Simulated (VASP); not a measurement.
## SbSi7O16 (charge +1): efg calculation (part 1 of 3)

The run: efg calculation of SbSi7O16 (defect cell, 24 atoms in the cell, total charge +1). Method and program: Kohn-Sham DFT of a periodic cell, PBE, VASP PAW PBE potentials, recommended, no spin polarisation (VASP 6.6.1).

The structure derives from an entry of the Crystallography Open Database. It belongs to a series of runs on one base structure; here: Sb on a Si site, charge +1, host positions.

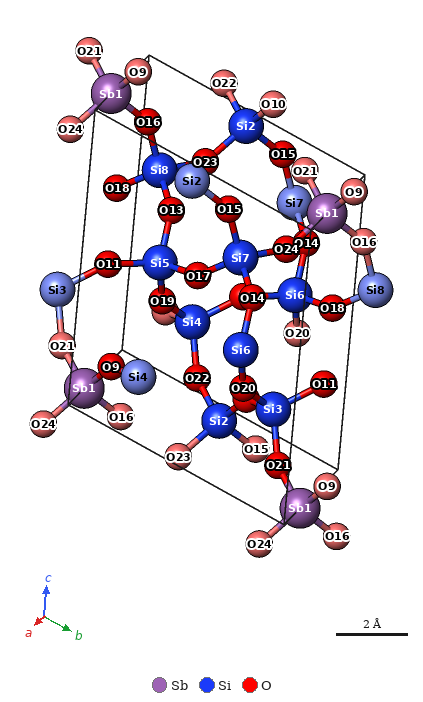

The structure as given in the input (ball-and-stick view of the reduced cell, seen at an oblique angle; neighbours outside the cell are drawn fainter; atoms are numbered from 1 in the order of the input).

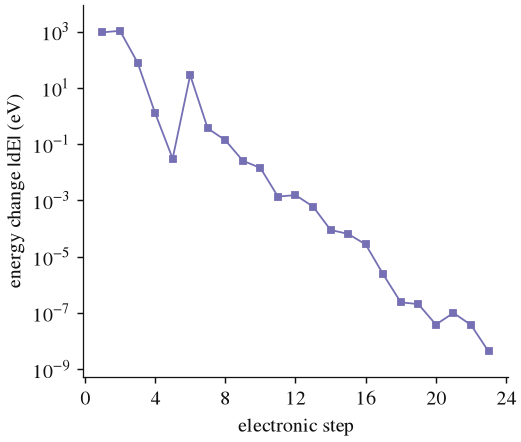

Convergence of the self-consistent field: energy change |dE| against the electronic step. It takes 23 electronic steps. The density is held fixed in the first few steps, and dE rises again when its update begins.

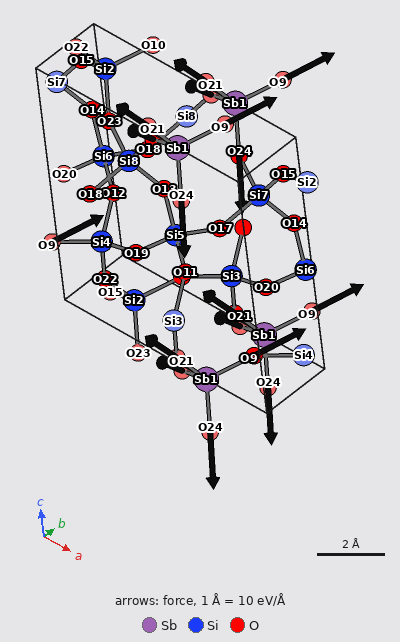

Forces on the atoms as black arrows (ball-and-stick view of the reduced cell, seen slightly off an axis; neighbours outside the cell are drawn fainter; atoms are numbered from 1 in the order of the input); the smallest are left out. The largest act on O9, O24 (17.73 eV/Å); O16, O21 (16.93 eV/Å). The geometry is not a stationary point of this energy.

The input that produced these results follows, with the program's output.

**INCAR**
```
PREC     = Accurate       # precision mode
ENCUT    = 520            # plane-wave cutoff, eV
EDIFF    = 1E-8           # SCF threshold, eV
ISMEAR   = -1             # smearing method
SIGMA    = 0.01           # smearing width, eV
LREAL    = Auto         
LASPH    = True           # aspherical terms in the spheres
NELM     = 100            # most SCF steps
ALGO     = Fast           # electronic algorithm
ISIF     = 2              # what is computed and relaxed
LWAVE    = False          # write WAVECAR
LCHARG   = False          # write CHGCAR
GGA      = PE             # functional
LEFG     = True         
NELECT   = 128.0        
NBANDS   = 82             # bands
```

**KPOINTS**
```
Automatic mesh
0
Gamma
  3 3 3
```

**POSCAR**
```
Si7SbO16
1.0
    0.0000000000      4.9820000000      6.9630000000
    4.9820000000      0.0000000000      6.9630000000
    4.9820000000      4.9820000000      0.0000000000
Sb Si O
1 7 16
Direct
    0.0000000000      0.0000000000      0.2989700000
    0.5000000000      0.5000000000      0.7989700000
    0.4239700000      0.8260300000      0.3750000000
    0.9239700000      0.3260300000      0.8750000000
    0.2500000000      0.2500000000      0.4510300000
    0.7500000000      0.7500000000      0.9510300000
    0.0760300000      0.6739700000      0.1250000000
    0.5760300000      0.1739700000      0.6250000000
    0.0208550000      0.1572750000      0.0826150000
    0.5208550000      0.6572750000      0.5826150000
    0.3857450000      0.0423850000      0.3541450000
    0.8857450000      0.5423850000      0.8541450000
    0.4072750000      0.2708550000      0.4892550000
    0.9072750000      0.7708550000      0.9892550000
    0.2923850000      0.6357450000      0.9677250000
    0.7923850000      0.1357450000      0.4677250000
    0.1142550000      0.4576150000      0.2822750000
    0.6142550000      0.9576150000      0.7822750000
    0.0927250000      0.2291450000      0.6673850000
    0.5927250000      0.7291450000      0.1673850000
    0.2076150000      0.8642550000      0.3958550000
    0.7076150000      0.3642550000      0.8958550000
    0.4791450000      0.3427250000      0.7607450000
    0.9791450000      0.8427250000      0.2607450000
```

Launched with:
```bash
cat potpaw_PBE.64/Sb/POTCAR potpaw_PBE.64/Si/POTCAR potpaw_PBE.64/O/POTCAR > POTCAR
mpirun -np 1 vasp_std > vasp.out
```

**OSZICAR**
```
N       E                     dE             d eps       ncg     rms          rms(c)
DAV:   1     0.939732737799E+03    0.93973E+03   -0.65489E+04  1656   0.142E+03
DAV:   2    -0.123942602633E+03   -0.10637E+04   -0.10391E+04  2062   0.336E+02
DAV:   3    -0.203453735787E+03   -0.79511E+02   -0.79151E+02  1944   0.102E+02
DAV:   4    -0.204734055703E+03   -0.12803E+01   -0.12769E+01  2000   0.139E+01
DAV:   5    -0.204764851330E+03   -0.30796E-01   -0.30764E-01  1968   0.209E+00    0.472E+01
RMM:   6    -0.176425841821E+03    0.28339E+02   -0.10180E+02  1833   0.331E+01    0.225E+01
RMM:   7    -0.176788863375E+03   -0.36302E+00   -0.15503E+01  1987   0.118E+01    0.912E+00
RMM:   8    -0.176650163970E+03    0.13870E+00   -0.14862E+00  1990   0.474E+00    0.196E+00
RMM:   9    -0.176676001649E+03   -0.25838E-01   -0.39292E-01  1995   0.235E+00    0.647E-01
RMM:  10    -0.176690358440E+03   -0.14357E-01   -0.17922E-01  2019   0.122E+00    0.562E-01
RMM:  11    -0.176688978564E+03    0.13799E-02   -0.26276E-02  1991   0.559E-01    0.246E-01
RMM:  12    -0.176690529951E+03   -0.15514E-02   -0.18954E-02  1982   0.477E-01    0.197E-01
RMM:  13    -0.176689919012E+03    0.61094E-03   -0.25024E-03  2020   0.166E-01    0.107E-01
RMM:  14    -0.176689829045E+03    0.89966E-04   -0.17459E-03  1999   0.133E-01    0.218E-02
RMM:  15    -0.176689894120E+03   -0.65075E-04   -0.62552E-04  2101   0.737E-02    0.355E-02
RMM:  16    -0.176689866602E+03    0.27518E-04   -0.11432E-04  1989   0.360E-02    0.153E-02
RMM:  17    -0.176689868971E+03   -0.23686E-05   -0.31180E-05  1992   0.182E-02    0.461E-03
RMM:  18    -0.176689868729E+03    0.24171E-06   -0.50592E-06  2083   0.685E-03    0.404E-03
RMM:  19    -0.176689868938E+03   -0.20871E-06   -0.14413E-06  1994   0.399E-03    0.211E-03
RMM:  20    -0.176689868899E+03    0.39197E-07   -0.33638E-07  2039   0.186E-03    0.140E-03
RMM:  21    -0.176689869000E+03   -0.10165E-06   -0.44959E-07  1980   0.211E-03    0.871E-04
RMM:  22    -0.176689868962E+03    0.37971E-07   -0.57474E-08  1750   0.843E-04    0.361E-04
RMM:  23    -0.176689868967E+03   -0.43838E-08   -0.23416E-08  1389   0.522E-04
   1 F= -.17668987E+03 E0= -.17668987E+03  d E =-.796450E-11
```

**Parts of OUTCAR**
```
PREC = Accurate
   ENCUT = 520
   EDIFF = 1E-8
   ISMEAR = -1
   LREAL = Auto
   LASPH = True
   NELM = 100
   ISIF = 2
   GGA = PE
   NELECT = 128.0

 ion  position               nearest neighbor table
   1  0.000  0.000  0.299-  24 1.60   9 1.60  21 1.61  16 1.61   3 3.08   4 3.08   7 3.08   8 3.08

   2  0.500  0.500  0.799-  23 1.60  10 1.60  22 1.61  15 1.61   3 3.08   4 3.08   7 3.08   8 3.08

   3  0.424  0.826  0.375-  11 1.60  21 1.60  20 1.61  10 1.61   1 3.08   2 3.08   5 3.08   6 3.08

   4  0.924  0.326  0.875-  12 1.60  22 1.60  19 1.61   9 1.61   1 3.08   2 3.08   5 3.08   6 3.08

   5  0.250  0.250  0.451-  13 1.60  19 1.60  11 1.61  17 1.61   3 3.08   4 3.08   7 3.08   8 3.08

   6  0.750  0.750  0.951-  14 1.60  20 1.60  12 1.61  18 1.61   3 3.08   4 3.08   7 3.08   8 3.08

   7  0.076  0.674  0.125-  15 1.60  17 1.60  14 1.61  24 1.61   1 3.08   2 3.08   5 3.08   6 3.08

   8  0.576  0.174  0.625-  16 1.60  18 1.60  13 1.61  23 1.61   1 3.08   2 3.08   5 3.08   6 3.08

   9  0.021  0.157  0.083-   1 1.60   4 1.61
  10  0.521  0.657  0.583-   2 1.60   3 1.61
  11  0.386  0.042  0.354-   3 1.60   5 1.61
  12  0.886  0.542  0.854-   4 1.60   6 1.61
  13  0.407  0.271  0.489-   5 1.60   8 1.61
  14  0.907  0.771  0.989-   6 1.60   7 1.61
  15  0.292  0.636  0.968-   7 1.60   2 1.61
  16  0.792  0.136  0.468-   8 1.60   1 1.61
  17  0.114  0.458  0.282-   7 1.60   5 1.61
  18  0.614  0.958  0.782-   8 1.60   6 1.61
  19  0.093  0.229  0.667-   5 1.60   4 1.61
  20  0.593  0.729  0.167-   6 1.60   3 1.61
  21  0.208  0.864  0.396-   3 1.60   1 1.61
  22  0.708  0.364  0.896-   4 1.60   2 1.61
  23  0.479  0.343  0.761-   2 1.60   8 1.61
  24  0.979  0.843  0.261-   1 1.60   7 1.61

  LATTYP: Found a body centered tetragonal cell.
 ALAT       =     7.0456119677
 C/A-ratio  =     1.9765493847

  Lattice vectors:

 A1 = (  -4.9820000000,   0.0000000000,   6.9630000000)
 A2 = (   4.9820000000,   0.0000000000,   6.9630000000)
 A3 = (   0.0000000000,   4.9820000000,  -6.9630000000)

Analysis of symmetry for initial positions (statically):
=====================================================================
 Subroutine PRICEL returns:
 Original cell was already a primitive cell.

 Routine SETGRP: Setting up the symmetry group for a
 body centered tetragonal supercell.

 Subroutine GETGRP returns: Found  2 space group operations
 (whereof  2 operations were pure point group operations)
 out of a pool of 16 trial point group operations.

The static configuration has the point symmetry C_2 .

Analysis of symmetry for dynamics (positions and initial velocities):
=====================================================================
 Subroutine PRICEL returns:
 Original cell was already a primitive cell.

 Routine SETGRP: Setting up the symmetry group for a
 body centered tetragonal supercell.

 Subroutine GETGRP returns: Found  2 space group operations
 (whereof  2 operations were pure point group operations)
 out of a pool of 16 trial point group operations.

The dynamic configuration has the point symmetry C_2 .

 Subroutine INISYM returns: Found  2 space group operations
 (whereof  2 operations are pure point group operations),
 and found     1 'primitive' translations

----------------------------------------------------------------------------------------

                                     Primitive cell

  volume of cell :     345.6478

  direct lattice vectors                    reciprocal lattice vectors
     0.000000000  4.982000000  6.963000000    -0.100361301  0.100361301  0.071808129
     4.982000000  0.000000000  6.963000000     0.100361301 -0.100361301  0.071808129
     4.982000000  4.982000000  0.000000000     0.100361301  0.100361301 -0.071808129

  length of vectors
     8.561757588  8.561757588  7.045611968     0.159063474  0.159063474  0.159063474

  position of ions in fractional coordinates (direct lattice)
     0.000000000  0.000000000  0.298970000
     0.500000000  0.500000000  0.798970000
     0.423970000  0.826030000  0.375000000
     0.923970000  0.326030000  0.875000000
     0.250000000  0.250000000  0.451030000
     0.750000000  0.750000000  0.951030000
     0.076030000  0.673970000  0.125000000
     0.576030000  0.173970000  0.625000000
     0.020855000  0.157275000  0.082615000
     0.520855000  0.657275000  0.582615000
     0.385745000  0.042385000  0.354145000
     0.885745000  0.542385000  0.854145000
     0.407275000  0.270855000  0.489255000
     0.907275000  0.770855000  0.989255000
     0.292385000  0.635745000  0.967725000
     0.792385000  0.135745000  0.467725000
     0.114255000  0.457615000  0.282275000
     0.614255000  0.957615000  0.782275000
     0.092725000  0.229145000  0.667385000
     0.592725000  0.729145000  0.167385000
     0.207615000  0.864255000  0.395855000
     0.707615000  0.364255000  0.895855000
     0.479145000  0.342725000  0.760745000
     0.979145000  0.842725000  0.260745000

  ion indices of the primitive-cell ions
   primitive index   ion index
                 1           1
                 2           2
                 3           3
                 4           4
                 5           5
                 6           6
                 7           7
                 8           8
                 9           9
                10          10
                11          11
                12          12
                13          13
                14          14
                15          15
                16          16
                17          17
                18          18
                19          19
                20          20
                21          21
                22          22
                23          23
                24          24

----------------------------------------------------------------------------------------

 KPOINTS: Automatic mesh

Automatic generation of k-mesh.
 Grid dimensions read from file:
 generate k-points for:    3    3    3

 Generating k-lattice:

  Cartesian coordinates                     Fractional coordinates (reciprocal lattice)
    -0.033453767  0.033453767  0.023936043     0.333333333  0.000000000  0.000000000
     0.033453767 -0.033453767  0.023936043     0.000000000  0.333333333  0.000000000
     0.033453767  0.033453767 -0.023936043     0.000000000  0.000000000  0.333333333

  Length of vectors
     0.053021158  0.053021158  0.053021158

  Shift w.r.t. Gamma in fractional coordinates (k-lattice)
     0.000000000  0.000000000  0.000000000

 Subroutine IBZKPT returns following result:
 ===========================================

 Found     10 irreducible k-points:

 Following reciprocal coordinates:
            Coordinates               Weight
  0.000000  0.000000  0.000000      1.000000
  0.333333  0.000000  0.000000      2.000000
  0.000000  0.000000 -0.333333      4.000000
  0.000000  0.333333  0.000000      2.000000
  0.333333  0.333333  0.000000      2.000000
 -0.333333  0.333333  0.000000      2.000000
  0.333333  0.333333 -0.333333      2.000000
  0.333333  0.000000  0.333333      4.000000
 -0.333333  0.000000  0.333333      4.000000
  0.000000 -0.333333  0.333333      4.000000
```

The VASP run behind this (24 atoms in its input) needed 8.6 min of wall time on one MPI rank of Intel Xeon 6975P-C (Granite Rapids). The machine was shared with other jobs, which can slow a run.
